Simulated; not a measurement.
# How λ of NbC changes with the meshes

Niobocarbide (NbC, space group Fm3̄m, No. 225); a = 4.485 Å. Computed with PBE. λ is the coupling constant of electrons and phonons, and the mesh of the coupling is the one on which the scattering of electrons was summed.

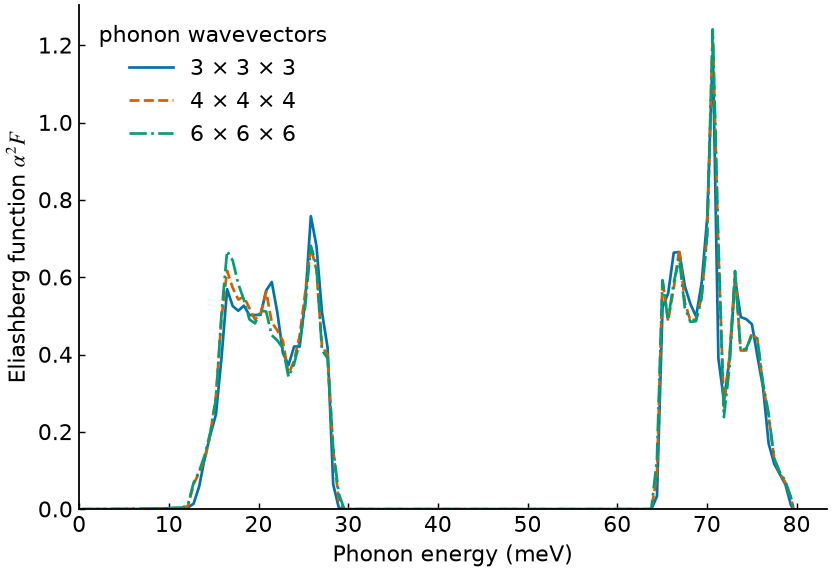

| phonon wavevectors | k-points | mesh of the coupling | λ | resistivity at 300 K (μΩ cm) |
| --- | --- | --- | --- | --- |
| 3 × 3 × 3 | 9 × 9 × 9 | 12 × 12 × 12 | 0.851 | 20.8 |
| 4 × 4 × 4 | 20 × 20 × 20 | 28 × 28 × 28 | 0.870 | 20.9 |
| 6 × 6 × 6 | 24 × 24 × 24 | 40 × 40 × 40 | 0.873 | 21.0 |

From the coarsest to the finest set of meshes λ goes from 0.851 to 0.873; the last step changes it by 0.3 %. The meshes of electrons and phonons grow together, so the change belongs to both. Halving the mesh of the coupling within the last run changes λ by 2 %, so it is settled no better than that. How far the last value still is from that of endlessly fine meshes can't be read off these runs.

What the underlying runs cost (DFPT phonons and electron-phonon coupling, PBE, NbC, 2 atoms, cutoff 420 eV), all on 1 × NVIDIA GB200 (shared by up to 2 runs) with 16 threads of Arm Neoverse V2, shared host:

| k-mesh | q-mesh | dense mesh | wall time |
| --- | --- | --- | --- |
| 9×9×9 | 3×3×3 | 12×12×12 | 11 s |
| 20×20×20 | 4×4×4 | 28×28×28 | 49 s |
| 24×24×24 | 6×6×6 | 40×40×40 | 3.5 min |
